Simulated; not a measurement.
# The vacancy V_Li (site 2) in Li5SbO5 (C2/m) at charge −1

How does the lattice of Li5SbO5 (C2/m) respond to V_Li (site 2) at charge −1, and which states lie at the filling edge? The model is a cell of 88 host atoms with 1 Li taken out.

Method: plane-wave PAW DFT, PBEsol; relaxation and single points of a defect supercell at fixed charge in a uniform background.

## Step 1: Set-up

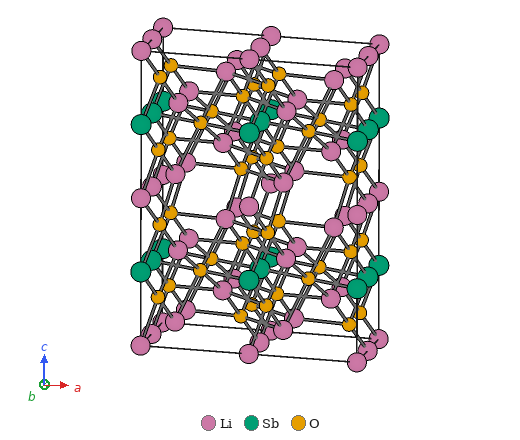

Start, viewed slightly off an axis; lithium pink, antimony teal, oxygen orange. Bonds to atoms that aren't drawn are left out. Some periodic images of atoms are drawn too.

The cell holds 87 atoms: 39 Li, 8 Sb and 40 O. Cell: a = 10.478 Å, b = 10.478 Å, c = 11.601 Å, α = 107.4°, β = 107.4°, γ = 45.2°. It derives from Li5SbO5 (space group C2/m). Nearest the centre at fractional (0.500, 0.500, 0.750): O83 at 1.95 Å, O22 at 1.95 Å, O20 at 2.12 Å, O86 at 2.12 Å, Li78 at 2.64 Å, Li16 at 2.64 Å, Sb72 at 2.90 Å, Sb82 at 2.90 Å. The cell carries charge −1.

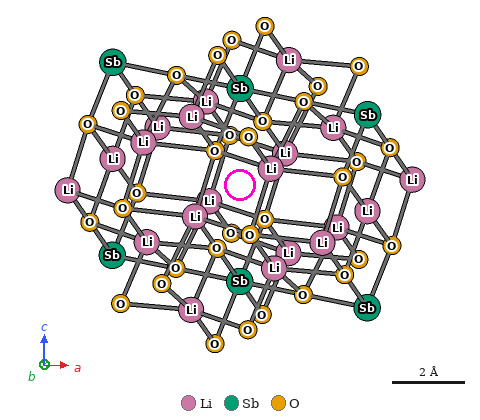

The atoms within 5 Å of the centre. A ring marks the centre wherever it is empty.

Coordinates:

```xyz
87
Lattice="9.6725 -4.0286 -0.0043 9.6725 4.0286 -0.0043 -3.7619 0.0000 10.9737" Properties=species:S:1:pos:R:3 pbc="T T T"
Li    1.5529    0.0000    3.6041
Li   -0.9405    0.0000    2.7434
Li    5.0423    0.0000    4.7159
Li    2.7493    0.0000    0.7667
Li    6.2387    0.0000    1.8784
Sb    0.0000    0.0000    0.0000
O    -0.1504    0.0000    4.5302
O     4.8363    0.0000   -0.0021
O     6.8633    0.0000    3.7355
O     0.9282    0.0000    1.7471
O     7.9420    0.0000    0.9524
Li   -0.3281    0.0000    9.0909
Li   -2.8214    0.0000    8.2302
Li    3.1614    0.0000   10.2027
Li    0.8683    0.0000    6.2535
Li    4.3578    0.0000    7.3653
Sb   -1.8809    0.0000    5.4868
O    -2.0313    0.0000   10.0170
O     2.9553    0.0000    5.4847
O     4.9824    0.0000    9.2223
O    -0.9527    0.0000    7.2339
O     6.0611    0.0000    6.4392
Li    6.3891    2.0143    3.6020
Li    3.8958    2.0143    2.7413
Li    9.8786    2.0143    4.7137
Li    7.5855    2.0143    0.7645
Li   11.0750    2.0143    1.8763
Sb    4.8363    2.0143   -0.0021
O     4.6858    2.0143    4.5281
O     9.6725    2.0143   -0.0043
O    11.6996    2.0143    3.7333
O     5.7645    2.0143    1.7450
O    12.7783    2.0143    0.9502
Li    4.5082    2.0143    9.0888
Li    2.0149    2.0143    8.2281
Li    7.9977    2.0143   10.2006
Li    5.7046    2.0143    6.2514
Li    9.1941    2.0143    7.3631
Sb    2.9553    2.0143    5.4847
O     2.8049    2.0143   10.0149
O     7.7916    2.0143    5.4826
O     9.8187    2.0143    9.2202
O     3.8836    2.0143    7.2318
O    10.8974    2.0143    6.4371
Li    6.3891   -2.0143    3.6020
Li    3.8958   -2.0143    2.7413
Li    9.8786   -2.0143    4.7137
Li    7.5855   -2.0143    0.7645
Li   11.0750   -2.0143    1.8763
Sb    4.8363   -2.0143   -0.0021
O     4.6858   -2.0143    4.5281
O     9.6725   -2.0143   -0.0043
O    11.6996   -2.0143    3.7333
O     5.7645   -2.0143    1.7450
O    12.7783   -2.0143    0.9502
Li    4.5082   -2.0143    9.0888
Li    2.0149   -2.0143    8.2281
Li    7.9977   -2.0143   10.2006
Li    5.7046   -2.0143    6.2514
Li    9.1941   -2.0143    7.3631
Sb    2.9553   -2.0143    5.4847
O     2.8049   -2.0143   10.0149
O     7.7916   -2.0143    5.4826
O     9.8187   -2.0143    9.2202
O     3.8836   -2.0143    7.2318
O    10.8974   -2.0143    6.4371
Li   11.2254    0.0000    3.5999
Li    8.7321    0.0000    2.7391
Li   14.7149    0.0000    4.7116
Li   12.4218    0.0000    0.7624
Li   15.9112    0.0000    1.8742
Sb    9.6725    0.0000   -0.0043
O     9.5221    0.0000    4.5259
O    14.5088    0.0000   -0.0064
O    16.5359    0.0000    3.7312
O    10.6008    0.0000    1.7428
O    17.6145    0.0000    0.9481
Li    9.3445    0.0000    9.0867
Li   12.8339    0.0000   10.1984
Li   10.5408    0.0000    6.2492
Li   14.0303    0.0000    7.3610
Sb    7.7916    0.0000    5.4826
O     7.6412    0.0000   10.0127
O    12.6279    0.0000    5.4804
O    14.6549    0.0000    9.2180
O     8.7198    0.0000    7.2296
O    15.7336    0.0000    6.4349
```

Known beforehand: the electronic dielectric constant, (3.28, 3.42, 3.24), and the static one, principal values (10.17, 11.71, 14.19), from a response run on this crystal (DFPT, PBEsol) at that run's own cell.

The cell's shortest repeat is 8.1 Å.

## Step 2: Geometry, PBEsol

Random displacements of about 0.05 Å break the site symmetry at the start, so that the relaxation can reach a distorted minimum if there is one. Forces are taken at one point at (¼, ¼, ¼). The cell holds 1 electron more than the neutral one, with a uniform background that keeps it neutral on the whole.

qm1.relax/input.yaml reads:

```yaml
crystal:
  lattice:
    - [4.83626049, -2.01428815, -0.002135]
    - [4.83626049, 2.01428815, -0.002135]
    - [-1.88092547, 0.0, 5.48682516]
  atoms:
    - { symbol: Li, position: [0.28832333, 0.28832333, 0.65709259] }
    - { symbol: Li, position: [0.0, 0.0, 0.5] }
    - { symbol: Li, position: [0.6885477, 0.6885477, 0.86002782] }
    - { symbol: Li, position: [0.3114523, 0.3114523, 0.13997218] }
    - { symbol: Li, position: [0.71167667, 0.71167667, 0.34290741] }
    - { symbol: Sb, position: [0.0, 0.0, 0.0] }
    - { symbol: O, position: [0.14502679, 0.14502679, 0.82576217] }
    - { symbol: O, position: [0.5, 0.5, 0.0] }
    - { symbol: O, position: [0.84208943, 0.84208943, 0.68146151] }
    - { symbol: O, position: [0.15791057, 0.15791057, 0.31853849] }
    - { symbol: O, position: [0.85497321, 0.85497321, 0.17423783] }
  supercell: [2, 2, 2]
  defects: [{ vacancy: 78 }]
total_charge: -1
basis:
  ecutwfc: 420
  xc_grid: 2
hamiltonian:
  xc: pbesol
kpoints:
  mp_grid: { grid: [1, 1, 1], shift: [0.25, 0.25, 0.25] }
scf:
  occupations: { method: fixed }
  max_iter: 60
output:
  forces: true
  charged_corrections:
    epsilon: [3.28, 3.42, 3.24]
    static_epsilon: [[14.06, 0.0, 0.71], [0.0, 11.71, 0.0], [0.71, 0.0, 10.3]]
relax:
  f_tol: 0.02
  max_steps: 80
  random_displacement: { amplitude: 0.05, seed: 5321 }
checkpoint:
  write: "../qm1.relax.run"
  compress: false
  write_wavefunctions: true
  write_every: 100000
```

Started as:

```sh
> dft run input.yaml --threads 4 --pin off --max-ram 7536MiB --backend cpu --events-out ev --progress --plain --runs-dir out
```

Numbers of over 12 decimals in the logs are rounded to 6 here.

Log:

```text
[... repeated set-up lines and file paths are left out, and long positions are rounded to six places ...]
Engine: dft, aarch64-unknown-linux-gnu
Pseudopotentials: kind: paw
Pseudopotential: Li, paw, valence charge 3, recommended cutoff 420 eV (normal), Li.paw
Pseudopotential: Sb, paw, valence charge 15, recommended cutoff 420 eV (normal), Sb.paw
Pseudopotential: O, paw, valence charge 6, recommended cutoff 420 eV (normal), O.paw
Functional definition: PBEsol
  exchange = pbesol_x
  correlation = pbesol_c
Crystal: 87 atoms, lattice volume = 855.080 Å³
Basis set: ecut = 420 eV, 16739 PW (Γ), exchange–correlation on 144×144×160 points (8 copies of the dense FFT grid, shifted against one another)
Bands: 326, of which v1, the nominal top of the filled ones, is band 239 counted from 1 (238 counted from 0)
Symmetry: 1 space group operations
k-points: 1
Non-local potential: Li, projectors of the file, l = 0: 3, l = 1: 2, l = 2: 1
Non-local potential: Sb, projectors of the file, l = 0: 2, l = 1: 2, l = 2: 2, l = 3: 2
Non-local potential: O, projectors of the file, l = 0: 2, l = 1: 2, l = 2: 1
PAW form: soft (Blöchl's): semilocal exchange-correlation on the pseudo side does not see the compensation charge
PAW frozen core: Sb, regenerated for the run's functional, and the local potential with it (the file was generated under x = pbe(κ = 0.804, μ = 0.219515), c = pbe(β = 0.066725))
PAW frozen core: O, regenerated for the run's functional, and the local potential with it (the file was generated under x = pbe(κ = 0.804, μ = 0.219515), c = pbe(β = 0.066725))
PAW one-centre angular grid: Li, 110 points (default); XC on 64 Gauss nodes
PAW one-centre angular grid: Sb, 590 points (default); XC on 64 Gauss nodes
PAW one-centre angular grid: O, 110 points (default); XC on 64 Gauss nodes
Initial density: superposition of atomic densities (neutral atoms scaled as one to the charged cell's electrons: chi_scale 0, normalization atom), corrected by the library's trained network
Initial wavefunctions: pseudopotential atomic-orbital guess
Functional: x = pbesol(κ = 0.804, μ = 0.123457), c = pbesol(β = 0.046)
SCF iter   1: F=—  HF=-81671.655489 eV  |F-HF|=—  |Δ(HF+E_count)|=         —  Δρ=1.63e-2  dr2=1.74e0  ethr=1.77e-3  ⟨swp⟩=4.0  Hψ=1066  notcnv=0  defer=84
preconditioner: auto → Resta (q_TF=auto, 2.476 Å⁻¹)  ε∞=3.2  [insulator: Δε(μ)=2.807 eV  Ē_g=15.228 eV  n_scr=210 (ndim 8)  ℏωp=22.7 eV  f_vac=0.095  ε∞_Penn≈3.2]
SCF iter   2: F=—  HF=-81671.125933 eV  |F-HF|=—  |Δ(HF+E_count)|=   5.30e-1  Δρ=3.22e-3  dr2=6.47e-2  ethr=3.63e-4  ⟨swp⟩=2.0  Hψ=442  notcnv=0  defer=85
SCF iter   3: F=—  HF=-81671.109833 eV  |F-HF|=—  |Δ(HF+E_count)|=   1.61e-2  Δρ=1.41e-3  dr2=1.60e-2  ethr=1.35e-5  ⟨swp⟩=2.0  Hψ=445  notcnv=0  defer=85
SCF iter   4: F=—  HF=-81671.107172 eV  |F-HF|=—  |Δ(HF+E_count)|=   2.66e-3  Δρ=3.80e-4  dr2=1.53e-3  ethr=3.34e-6  ⟨swp⟩=2.0  Hψ=441  notcnv=0  defer=85
SCF iter   5: F=—  HF=-81671.107124 eV  |F-HF|=—  |Δ(HF+E_count)|=   4.73e-5  Δρ=3.33e-4  dr2=8.95e-4  ethr=3.20e-7  ⟨swp⟩=2.0  Hψ=404  notcnv=0  defer=85
SCF iter   6: F=—  HF=-81671.107088 eV  |F-HF|=—  |Δ(HF+E_count)|=   3.58e-5  Δρ=7.35e-5  dr2=7.11e-5  ethr=1.87e-7  ⟨swp⟩=2.0  Hψ=381  notcnv=0  defer=83
SCF iter   7: F=—  HF=-81671.107207 eV  |F-HF|=—  |Δ(HF+E_count)|=   1.18e-4  Δρ=6.27e-5  dr2=3.07e-5  ethr=2.09e-9  ⟨swp⟩=4.0  Hψ=967  notcnv=0
SCF iter   8: F=-81671.107217 eV  HF=-81671.107213 eV  |F-HF|=3.97e-6  |Δ(HF+E_count)|=   6.94e-6  Δρ=1.78e-5  dr2=2.93e-6  ethr=2.09e-9  ⟨swp⟩=2.0  Hψ=928  notcnv=0
SCF 1 converged in 8 iterations: F = -81671.107217 eV  dr2 = 2.93e-6
  greatest PAW one-centre occupation: 1.000 electrons in one spin orbital (limit 2), on the Li atom at site 79 (counted from 0), in its partial waves of l = 0
relax step   1: F+E_penalty+E_count = -81671.10721745 eV  Δ(F+E_penalty+E_count) = +0.000e0 eV  max|allowed force component| = 3.324e0 eV/Å  Δτ_max = 0.0000 Å  (8 SCF iters, dr2 threshold 1.00e-5 eV, accepted)
[... the SCF cycles and remarks between the steps are left out from here to the last step ...]
relax step   2: F+E_penalty+E_count = -81672.37445436 eV  Δ(F+E_penalty+E_count) = -1.267e0 eV  max|allowed force component| = 7.908e-1 eV/Å  Δτ_max = 0.1459 Å  (6 SCF iters, dr2 threshold 1.00e-4 eV, accepted)
relax step   3: F+E_penalty+E_count = -81672.78132833 eV  Δ(F+E_penalty+E_count) = -4.069e-1 eV  max|allowed force component| = 1.111e-1 eV/Å  Δτ_max = 0.2000 Å  (7 SCF iters, dr2 threshold 3.91e-5 eV, accepted)
relax step   4: F+E_penalty+E_count = -81672.83320945 eV  Δ(F+E_penalty+E_count) = -5.188e-2 eV  max|allowed force component| = 3.645e-2 eV/Å  Δτ_max = 0.1434 Å  (8 SCF iters, dr2 threshold 7.72e-7 eV, accepted)
relax step   5: F+E_penalty+E_count = -81672.83903790 eV  Δ(F+E_penalty+E_count) = -5.828e-3 eV  max|allowed force component| = 9.112e-3 eV/Å  Δτ_max = 0.0460 Å  (8 SCF iters, accepted)
relax step   6: F+E_penalty+E_count = -81672.83934225 eV  Δ(F+E_penalty+E_count) = -3.043e-4 eV  max|allowed force component| = 8.501e-3 eV/Å  Δτ_max = 0.0123 Å  (7 SCF iters, accepted)
relax step   7: F+E_penalty+E_count = -81672.83964928 eV  Δ(F+E_penalty+E_count) = -3.070e-4 eV  max|allowed force component| = 1.080e-2 eV/Å  Δτ_max = 0.0107 Å  (7 SCF iters, accepted)
SCF iter   1: F=—  HF=-81672.841174 eV  |F-HF|=—  |Δ(HF+E_count)|=         —  Δρ=8.92e-4  dr2=3.04e-3  ethr=6.95e-6  ⟨swp⟩=4.0  Hψ=563  notcnv=0  defer=85
SCF iter   2: F=—  HF=-81672.840906 eV  |F-HF|=—  |Δ(HF+E_count)|=   2.68e-4  Δρ=4.78e-4  dr2=1.03e-3  ethr=6.36e-7  ⟨swp⟩=1.0  Hψ=334  notcnv=0  defer=85
SCF iter   3: F=—  HF=-81672.840833 eV  |F-HF|=—  |Δ(HF+E_count)|=   7.36e-5  Δρ=1.90e-4  dr2=2.56e-4  ethr=2.16e-7  ⟨swp⟩=2.0  Hψ=396  notcnv=0  defer=83
SCF iter   4: F=—  HF=-81672.840776 eV  |F-HF|=—  |Δ(HF+E_count)|=   5.65e-5  Δρ=4.21e-5  dr2=7.20e-6  ethr=5.36e-8  ⟨swp⟩=2.0  Hψ=397  notcnv=0  defer=83
SCF iter   5: F=—  HF=-81672.840215 eV  |F-HF|=—  |Δ(HF+E_count)|=   5.61e-4  Δρ=1.96e-5  dr2=2.39e-6  ethr=1.51e-9  ⟨swp⟩=2.0  Hψ=482  notcnv=0  defer=83
SCF iter   6: F=—  HF=-81672.840215 eV  |F-HF|=—  |Δ(HF+E_count)|=   1.36e-7  Δρ=5.16e-6  dr2=1.78e-7  ethr=5.00e-10  ⟨swp⟩=2.0  Hψ=399  notcnv=0  defer=83
SCF iter   7: F=-81672.840215 eV  HF=-81672.840215 eV  |F-HF|=2.04e-8  |Δ(HF+E_count)|=   7.07e-8  Δρ=1.65e-6  dr2=2.05e-8  ethr=2.09e-11  ⟨swp⟩=4.0  Hψ=730  notcnv=0
SCF 8 converged in 7 iterations: F = -81672.840215 eV  dr2 = 2.05e-8
relax step   8: F+E_penalty+E_count = -81672.84021519 eV  Δ(F+E_penalty+E_count) = -5.659e-4 eV  max|allowed force component| = 1.369e-2 eV/Å  Δτ_max = 0.0212 Å  (7 SCF iters, accepted)
NSCF: frozen V_eff on 1 k-points
the band table was solved once a step of the walk had ended and its energy, with any forces and stress, was formed, with the checks that follow a solve (1522 applications of the Hamiltonian). They found nothing against the state; [...]
SCF converged after 7 iterations
Free energy (F): -81672.840215 eV
Harris-Foulkes:  -81672.840215 eV  (|F-HF|=2.04e-8)
Internal energy: -81672.840215 eV  (E = F + TS)
E sigma→0 (E₀):  -81672.840215 eV
Fermi energy:    4.995991 eV
--- Per-component energies (eV) ---
  E_band       = -5050.790034
  E_kinetic    = 9620.361677
  E_local      = -36372.406252  (includes V_loc(G=0)·N_el)
  E_nonlocal   = 3636.587429
  E_hartree    = 14577.362325
  E_xc         = -4477.223396
  E_vxc        = -5118.152593  (∫ρ·V_xc dr)
  E_paw        = -42939.009138  (= ΣΔE_a)
  E_vpaw       = -5972.005397  (= ΣTr[D̂ρ^β])
  E_aug_tail   = 0.098510  (compensation charges beyond the density's cutoff)
  E_ewald      = -25722.677744
  E_core_change = 4.066372  (= ΣΔE_core)
  E_smearing   = -0.000000  (= −TS)
  E_closure    = 0.000000  (closes the sum)
  E_deformation_potential = -16.289231  (in the stress; not in F)
  Σ components = -81672.840215   (vs F -81672.840215, Δ=0.00e0)
--- Forces (eV/Å), atoms counted from 1 ---
  atom   1  Li     0.00478406     0.00129488     0.00678987
  atom   2  Li     0.00013626    -0.00038048     0.00013433
  [... 13 atoms left out ...]
  atom  16  Li    -0.00279708    -0.00174536    -0.00345950
  [... 3 atoms left out ...]
  atom  20  O      0.00695014     0.00170389     0.01144036
  [... 1 atom left out ...]
  atom  22  O     -0.00885727    -0.00241067    -0.00276775
  [... 13 atoms left out ...]
  atom  36  Li     0.00068442    -0.00076937     0.00195961
  [... 21 atoms left out ...]
  atom  58  Li    -0.00159197     0.00041083     0.00183404
  [... 13 atoms left out ...]
  atom  72  Sb    -0.00196576    -0.00185454    -0.00829581
  [... 5 atoms left out ...]
  atom  78  Li     0.00289551     0.00138644     0.00279680
  [... 3 atoms left out ...]
  atom  82  Sb     0.00107684     0.00202294     0.01130414
  atom  83  O      0.00823755     0.00309608     0.00272527
  [... 2 atoms left out ...]
  atom  86  O     -0.00648599    -0.00058520    -0.01213647
  [... 1 atom left out ...]
  max |Σ_I F_I| component: 4.92e-6 eV/Å
--- Charged-cell corrections in eV (Makov–Payne, q = -1.000 e, ε = [[14.060, 0.000, 0.710], [0.000, 11.710, 0.000], [0.710, 0.000, 10.300]]) ---
  F (periodic)     = -81672.840215  (uncorrected; the corrections below are reported, never added to it)
  E_corr1          = +0.174125  (monopole, q²α_M/2ε̄L, of the cell on which ε is isotropic)
  F Makov-Payne    = -81672.666090  (F + E_corr1; no measured alignment; for a localised charge, not one spread in a band: unchecked)
  no potential alignment in this run, which stands beside a crystal: run the host's input off dft write-host-input, and read the two finished runs by dft place-levels (neither reads a slab, a wire or a sheet, whose cell leaves a vacuum)
--- Band table (eV) ---
  k-point 0: bands = ["-37.6842", "-37.6217", "-37.6009", "-37.5602", [... 318 left out ...] "17.0432", "17.1043", "17.2251", "17.3546"]
--- Relaxed structure (8 steps of the walk, 8 accepted, 0 SCFs on fresh bases) ---
  F+E_penalty+E_count = -81672.84021519 eV   max|allowed force component| = 1.369e-2 eV/Å
  atoms:
    - { symbol: Li, position: [0.146847, 0.146314, 0.329708] }
    - { symbol: Li, position: [-0.000564, 0.000429, 0.249756] }
    [... 13 atoms left out ...]
    - { symbol: Li, position: [0.369960, 0.370608, 0.681839] }
    [... 3 atoms left out ...]
    - { symbol: O, position: [0.408818, 0.419660, 0.849530] }
    [... 1 atom left out ...]
    - { symbol: O, position: [0.426638, 0.423570, 0.576617] }
    [... 13 atoms left out ...]
    - { symbol: Li, position: [0.347253, 0.838349, 0.928919] }
    [... 21 atoms left out ...]
    - { symbol: Li, position: [0.835289, 0.347635, 0.927571] }
    [... 13 atoms left out ...]
    - { symbol: Sb, position: [0.498058, 0.499033, -0.002066] }
    [... 5 atoms left out ...]
    - { symbol: Li, position: [0.629081, 0.630096, 0.817694] }
    [... 3 atoms left out ...]
    - { symbol: Sb, position: [0.501014, 0.501633, 0.501584] }
    - { symbol: O, position: [0.572258, 0.577278, 0.922912] }
    [... 2 atoms left out ...]
    - { symbol: O, position: [0.590075, 0.581173, 0.650007] }
    [... 1 atom left out ...]
```

Wall time 2 min (4 threads of Arm Neoverse V1, shared host); peak memory 1.9 GiB.

Relaxation path:

```
step  energy less that of the first step (eV)  largest force component (eV/Å)
   1                                   0.0000                          3.3243
   2                                  -1.2672                          0.7908
   3                                  -1.6741                          0.1111
   4                                  -1.7260                          0.0364
   5                                  -1.7318                          0.0091
   6                                  -1.7321                          0.0085
   7                                  -1.7324                          0.0108
   8                                  -1.7330                          0.0137
```

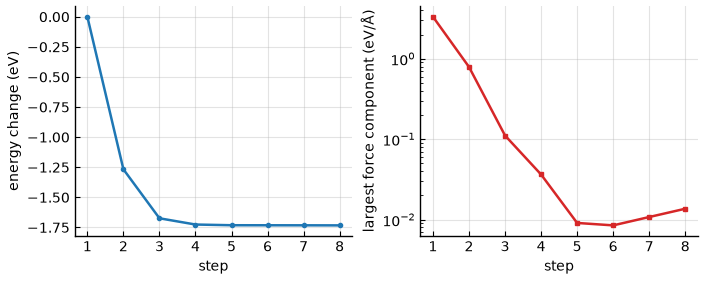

Energy and largest force along the relaxation.

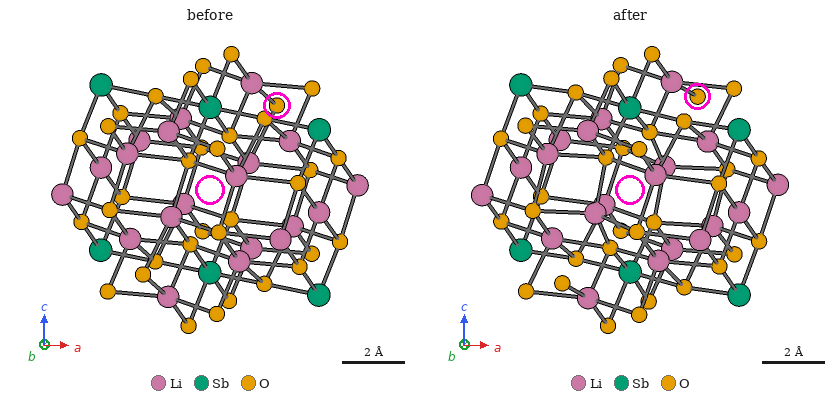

Before and after: the atoms that start within 5 Å of the centre. O74, which moves most, is ringed if it is among them. A ring with no atom in it marks the empty centre.

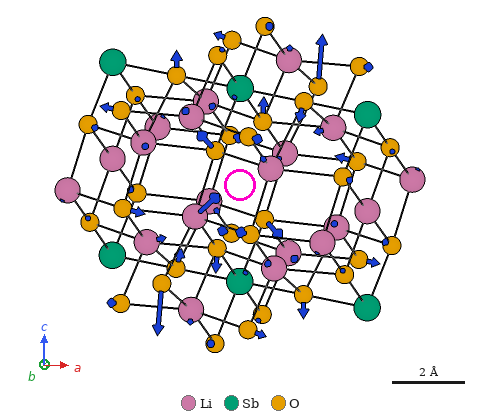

Displacements in the relaxation from the typed sites near the centre, exaggerated, the mean shift taken out; the longest in the cell stands for 0.30 Å. A ring marks the centre wherever it is empty.

The atoms that moved most (Å, from the sites as typed, ahead of the random displacement, the mean shift of all atoms taken out):

```
atom      dx      dy      dz  length
 O74  -0.045   0.002   0.294   0.298
 O19   0.044  -0.002  -0.294   0.298
Li16   0.241  -0.001   0.116   0.267
Li78  -0.241   0.001  -0.116   0.267
 O84  -0.002   0.000   0.233   0.233
  O8   0.004   0.001  -0.233   0.233
 O20  -0.164   0.040   0.099   0.196
 O86   0.164  -0.039  -0.099   0.196
```

The largest force component ends at 0.0137 eV/Å, within the tolerance of 0.02 eV/Å. The energy fell by 1.73 eV, counted from the randomly displaced start.

The atoms nearest to the centre after the run:

```csv
atom,distance (Å)
O83,2.057
O22,2.062
O20,2.309
O86,2.310
Li78,2.371
Li16,2.374
Sb72,2.885
Sb82,2.890
```

(Part 1 of 2 ends here.)

[Logs are printed without paths, hosts, clocks, repeated set-up lines and the standing remarks that a program may print on its own settings, such as how far it seeks lower states.]

[Hosts, paths, dates, database ids (printed as entryN), source tags and the programs' standing remarks are cut or masked in the printed files.]

[A defect's name tells the site on which it was built; relaxed atoms can leave that site.]

[For some hosts the program warned that the k-mesh of the response run may be too coarse for force constants and the static dielectric constant; such warnings are not shown here.]
